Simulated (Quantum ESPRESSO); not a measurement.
# Relaxation of cell and atoms of Sc (part 1 of 2)

- system: Sc (I4/mmm, 1 atom in the cell)
- method: Kohn-Sham DFT of a periodic cell, LDA, PseudoDojo 0.4.1 SR LDA stringent (Quantum ESPRESSO 7.5)

The structure derives from a Materials Project entry.

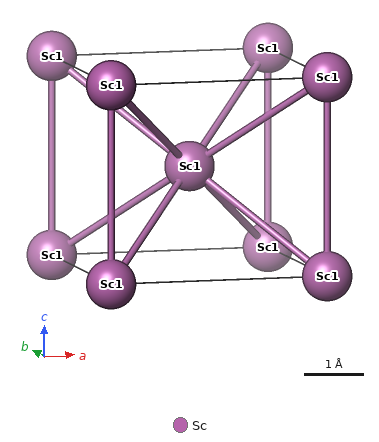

**Figure 1.** The structure as given in the input (ball-and-stick view of the cell 2 times as large as that of the calculation, set on its symmetry axes, seen slightly off an axis; atoms are numbered from 1 in the order of the input). Near neighbours in the crystal (not all of them lie inside the picture): Sc has 10 Sc at 3.21 to 3.44 Å.

**Input file**
```
&CONTROL
  calculation = 'vc-relax'
  prefix = 'pwscf'
  outdir = './tmp'
  pseudo_dir = './pseudo'
  tprnfor = .true.
  tstress = .true.
  disk_io = 'low'
  nstep = 40
  forc_conv_thr = 0.0004
  etot_conv_thr = 1d-05
/
&SYSTEM
  ibrav = 0
  nat = 1
  ntyp = 1
  ecutwfc = 78
  nbnd = 28
  occupations = 'smearing'
  smearing = 'gaussian'
  degauss = 0.00999582
  noncolin = .true.
  starting_magnetization(1) = 0.0455
  angle1(1) = 54.74
  angle2(1) = 45
/
&ELECTRONS
  conv_thr = 2d-10
  electron_maxstep = 120
  mixing_beta = 0.3
/
&IONS
  ion_dynamics = 'bfgs'
/
&CELL
  cell_dynamics = 'bfgs'
  press = 0
  press_conv_thr = 0.3
/
ATOMIC_SPECIES
Sc    44.9559 Sc.upf
CELL_PARAMETERS angstrom
  -1.9172054859    1.9172054859    1.7176030000
   1.9172054859   -1.9172054859    1.7176030000
   1.9172054859    1.9172054859   -1.7176030000
ATOMIC_POSITIONS crystal
Sc     0.0000000000    0.0000000000    0.0000000000
K_POINTS automatic
4 4 4 0 0 0
```

Run on 1 thread of Arm Neoverse V1, 24 GiB of memory available, shared host.

Run as:
```bash
OMP_NUM_THREADS=1 pw.x -in pw.in > pw.out
```

**Output**
```
This program is part of the open-source Quantum ESPRESSO suite
     for quantum simulation of materials; please cite
         "P. Giannozzi et al., J. Phys.:Condens. Matter 21 395502 (2009);
         "P. Giannozzi et al., J. Phys.:Condens. Matter 29 465901 (2017);
         "P. Giannozzi et al., J. Chem. Phys. 152 154105 (2020);
          URL
     in publications or presentations arising from this work. More details at

     Message from routine setup:
     using ibrav=0 with symmetry is DISCOURAGED, use correct ibrav instead

     G-vector sticks info
     --------------------
     sticks:   dense  smooth     PW     G-vecs:    dense   smooth      PW
     Sum         823     823    283                15859    15859    3175

     Using Slab Decomposition

     bravais-lattice index     =            0
     lattice parameter (alat)  =       6.0653  a.u.
     unit-cell volume          =     170.4185 (a.u.)^3
     number of atoms/cell      =            1
     number of atomic types    =            1
     number of electrons       =        11.00
     number of Kohn-Sham states=           28
     kinetic-energy cutoff     =      78.0000  Ry
     charge density cutoff     =     312.0000  Ry
     scf convergence threshold =      2.0E-10
     mixing beta               =       0.3000
     number of iterations used =            8  plain     mixing
     energy convergence thresh.=      1.0E-05
     force convergence thresh. =      4.0E-04
     press convergence thresh. =      3.0E-01
     Exchange-correlation= SLA  PW   NOGX NOGC
                           (   1   4   0   0   0   0   0)
     nstep                     =           40

     Noncollinear calculation without spin-orbit

     celldm(1)=   6.065260  celldm(2)=   0.000000  celldm(3)=   0.000000
     celldm(4)=   0.000000  celldm(5)=   0.000000  celldm(6)=   0.000000

     crystal axes: (cart. coord. in units of alat)
               a(1) = (  -0.597335   0.597335   0.535146 )
               a(2) = (   0.597335  -0.597335   0.535146 )
               a(3) = (   0.597335   0.597335  -0.535146 )

     reciprocal axes: (cart. coord. in units 2 pi/alat)
               b(1) = ( -0.000000  0.837051  0.934325 )
               b(2) = (  0.837051 -0.000000  0.934325 )
               b(3) = (  0.837051  0.837051  0.000000 )

     PseudoPot. # 1 for Sc read from file:
     Sc.upf
     Pseudo is Norm-conserving + core correction, Zval = 11.0
     Generated using ONCVPSP code by D. R. Hamann
     Using radial grid of 1622 points,  6 beta functions with:
                l(1) =   0
                l(2) =   0
                l(3) =   1
                l(4) =   1
                l(5) =   2
                l(6) =   2

     atomic species   valence    mass     pseudopotential
     Sc               11.00    44.95590     Sc( 1.00)

      4 Sym. Ops., with inversion, found

   Cartesian axes

     site n.     atom                  positions (alat units)
         1        Sc     tau(   1) = (   0.0000000   0.0000000   0.0000000  )

     number of k points=    24  Gaussian smearing, width (Ry)=  0.0100
                       cart. coord. in units 2pi/alat
        k(    1) = (   0.0000000   0.0000000   0.0000000), wk =   0.0156250
        k(    2) = (   0.2092627   0.2092627   0.0000000), wk =   0.0312500
        k(    3) = (  -0.4185254  -0.4185254   0.0000000), wk =   0.0156250
        k(    4) = (   0.2092627  -0.0000000   0.2335811), wk =   0.0625000
        k(    5) = (   0.4185254   0.2092627   0.2335811), wk =   0.0625000
        k(    6) = (  -0.4185254   0.0000000  -0.4671623), wk =   0.0312500
        k(    7) = (  -0.2092627   0.2092627  -0.4671623), wk =   0.0625000
        k(    8) = (   0.4185254   0.4185254   0.4671623), wk =   0.0312500
        k(    9) = (   0.0000000   0.0000000   0.4671623), wk =   0.0312500
        k(   10) = (  -0.8370509  -0.2092627  -0.2335811), wk =   0.0625000
        k(   11) = (   0.0000000   0.4185254   0.0000000), wk =   0.0625000
        k(   12) = (  -0.6277882  -0.2092627   0.0000000), wk =   0.0312500
        k(   13) = (  -0.8370509  -0.8370509  -0.9343245), wk =   0.0156250
        k(   14) = (   0.2092627  -0.2092627   0.0000000), wk =   0.0312500
        k(   15) = (  -0.4185254   0.4185254   0.0000000), wk =   0.0156250
        k(   16) = (   0.0000000   0.2092627  -0.2335811), wk =   0.0625000
        k(   17) = (   0.2092627   0.4185254  -0.2335811), wk =   0.0625000
        k(   18) = (   0.2092627  -0.4185254   0.2335811), wk =   0.0625000
        k(   19) = (  -0.2092627   0.4185254   0.2335811), wk =   0.0625000
        k(   20) = (   0.0000000  -0.4185254   0.4671623), wk =   0.0312500
        k(   21) = (   0.2092627   0.2092627  -0.4671623), wk =   0.0312500
        k(   22) = (  -0.2092627  -0.2092627  -0.4671623), wk =   0.0312500
        k(   23) = (  -0.2092627  -0.8370509   0.2335811), wk =   0.0625000
        k(   24) = (  -0.2092627   0.6277882   0.0000000), wk =   0.0312500

     Dense  grid:    15859 G-vectors     FFT dimensions: (  36,  36,  36)

     Generating pointlists ...
     new r_m :   0.4125 (alat units)  2.5019 (a.u.) for type    1

     Initial potential from superposition of free atoms

     starting charge      10.9977, renormalised to      11.0000

 ==============================================================================
     atom number    1 relative position :    0.0000   0.0000   0.0000
     charge :     9.759656  (integrated on a sphere of radius 0.413)
     magnetization :          0.256395    0.256395    0.256353
     magnetization/charge:    0.026271    0.026271    0.026267
     polar coord.: r, theta, phi [deg] :     0.444064   54.740000   45.000000

 ==============================================================================
     Starting wfcs are   20 randomized atomic wfcs +    8 random wfcs

     Self-consistent Calculation

     iteration #  1     ecut=    78.00 Ry     beta= 0.30
     Davidson diagonalization with overlap
     ethr =  1.00E-02,  avg # of iterations =  4.4

     Threshold (ethr) on eigenvalues was too large:
     Diagonalizing with lowered threshold

     Davidson diagonalization with overlap
     ethr =  1.16E-04,  avg # of iterations =  3.6

     total energy              =     -96.71704670 Ry
     estimated scf accuracy    <       0.01297808 Ry

     total magnetization       =     0.21     0.21     0.21 Bohr mag/cell
     absolute magnetization    =     0.37 Bohr mag/cell

     iteration #  2     ecut=    78.00 Ry     beta= 0.30
     Davidson diagonalization with overlap
     ethr =  1.18E-04,  avg # of iterations =  1.2

     total energy              =     -96.71770584 Ry
     estimated scf accuracy    <       0.00276866 Ry

     total magnetization       =     0.21     0.21     0.21 Bohr mag/cell
     absolute magnetization    =     0.37 Bohr mag/cell

     iteration #  3     ecut=    78.00 Ry     beta= 0.30
     Davidson diagonalization with overlap
     ethr =  2.52E-05,  avg # of iterations =  2.2

     total energy              =     -96.71819540 Ry
     estimated scf accuracy    <       0.00040623 Ry

     total magnetization       =     0.21     0.21     0.21 Bohr mag/cell
     absolute magnetization    =     0.36 Bohr mag/cell

     iteration #  4     ecut=    78.00 Ry     beta= 0.30
     Davidson diagonalization with overlap
     ethr =  3.69E-06,  avg # of iterations =  1.8

     total energy              =     -96.71823875 Ry
     estimated scf accuracy    <       0.00001054 Ry

     total magnetization       =     0.20     0.20     0.20 Bohr mag/cell
     absolute magnetization    =     0.34 Bohr mag/cell

     iteration #  5     ecut=    78.00 Ry     beta= 0.30
     Davidson diagonalization with overlap
     ethr =  9.59E-08,  avg # of iterations =  2.0

     total energy              =     -96.71824273 Ry
     estimated scf accuracy    <       0.00000307 Ry

     total magnetization       =     0.20     0.20     0.20 Bohr mag/cell
     absolute magnetization    =     0.34 Bohr mag/cell

     iteration #  6     ecut=    78.00 Ry     beta= 0.30
     Davidson diagonalization with overlap
     ethr =  2.79E-08,  avg # of iterations =  1.3

     total energy              =     -96.71824505 Ry
     estimated scf accuracy    <       0.00000024 Ry

     total magnetization       =     0.19     0.19     0.19 Bohr mag/cell
     absolute magnetization    =     0.33 Bohr mag/cell

     iteration #  7     ecut=    78.00 Ry     beta= 0.30
     Davidson diagonalization with overlap
     ethr =  2.15E-09,  avg # of iterations =  1.6

     total energy              =     -96.71824551 Ry
     estimated scf accuracy    <       0.00000014 Ry

     total magnetization       =     0.19     0.19     0.19 Bohr mag/cell
     absolute magnetization    =     0.33 Bohr mag/cell

     iteration #  8     ecut=    78.00 Ry     beta= 0.30
     Davidson diagonalization with overlap
     ethr =  1.27E-09,  avg # of iterations =  1.3

     total energy              =     -96.71824366 Ry
     estimated scf accuracy    <       0.00000004 Ry

     total magnetization       =     0.19     0.19     0.19 Bohr mag/cell
     absolute magnetization    =     0.32 Bohr mag/cell

     iteration #  9     ecut=    78.00 Ry     beta= 0.30
     Davidson diagonalization with overlap
     ethr =  3.94E-10,  avg # of iterations =  2.2

     total energy              =     -96.71824665 Ry
     estimated scf accuracy    <       0.00000004 Ry

     total magnetization       =     0.18     0.18     0.18 Bohr mag/cell
     absolute magnetization    =     0.31 Bohr mag/cell

     iteration # 10     ecut=    78.00 Ry     beta= 0.30
     Davidson diagonalization with overlap
     ethr =  3.91E-10,  avg # of iterations =  1.2

     total energy              =     -96.71824681 Ry
     estimated scf accuracy    <          6.3E-09 Ry

     total magnetization       =     0.18     0.18     0.18 Bohr mag/cell
     absolute magnetization    =     0.31 Bohr mag/cell

[... 105 further cycles ...]
     iteration #  7     ecut=    78.00 Ry     beta= 0.30
     Davidson diagonalization with overlap
     ethr =  4.87E-09,  avg # of iterations =  1.8

     total energy              =     -96.72245967 Ry
     estimated scf accuracy    <       0.00000001 Ry

     total magnetization       =     0.05     0.05     0.05 Bohr mag/cell
     absolute magnetization    =     0.08 Bohr mag/cell

     iteration #  8     ecut=    78.00 Ry     beta= 0.30
     Davidson diagonalization with overlap
     ethr =  1.18E-10,  avg # of iterations =  2.0

     total energy              =     -96.72245970 Ry
     estimated scf accuracy    <       0.00000002 Ry

     total magnetization       =     0.05     0.05     0.05 Bohr mag/cell
     absolute magnetization    =     0.08 Bohr mag/cell

     iteration #  9     ecut=    78.00 Ry     beta= 0.30
     Davidson diagonalization with overlap
     ethr =  1.18E-10,  avg # of iterations =  1.0

     total energy              =     -96.72245968 Ry
     estimated scf accuracy    <       0.00000004 Ry

     total magnetization       =     0.05     0.05     0.05 Bohr mag/cell
     absolute magnetization    =     0.08 Bohr mag/cell

     iteration # 10     ecut=    78.00 Ry     beta= 0.30
     Davidson diagonalization with overlap
     ethr =  1.18E-10,  avg # of iterations =  2.4

     total energy              =     -96.72245582 Ry
     estimated scf accuracy    <       0.00000002 Ry

     total magnetization       =     0.05     0.05     0.05 Bohr mag/cell
     absolute magnetization    =     0.08 Bohr mag/cell

     iteration # 11     ecut=    78.00 Ry     beta= 0.30
     Davidson diagonalization with overlap
     ethr =  1.18E-10,  avg # of iterations =  2.7

     total energy              =     -96.72245958 Ry
     estimated scf accuracy    <       0.00000011 Ry

     total magnetization       =     0.06     0.06     0.06 Bohr mag/cell
     absolute magnetization    =     0.10 Bohr mag/cell

     iteration # 12     ecut=    78.00 Ry     beta= 0.30
     Davidson diagonalization with overlap
     ethr =  1.18E-10,  avg # of iterations =  2.2

     total energy              =     -96.72245539 Ry
     estimated scf accuracy    <          7.4E-10 Ry

     total magnetization       =     0.06     0.06     0.06 Bohr mag/cell
     absolute magnetization    =     0.11 Bohr mag/cell

     iteration # 13     ecut=    78.00 Ry     beta= 0.30
     Davidson diagonalization with overlap
     ethr =  6.71E-12,  avg # of iterations =  3.7

     total energy              =     -96.72245652 Ry
     estimated scf accuracy    <          4.9E-09 Ry
```

The LDA cell relaxation behind this took 9.3 min on one thread of Arm Neoverse V1. The machine was shared with other jobs.
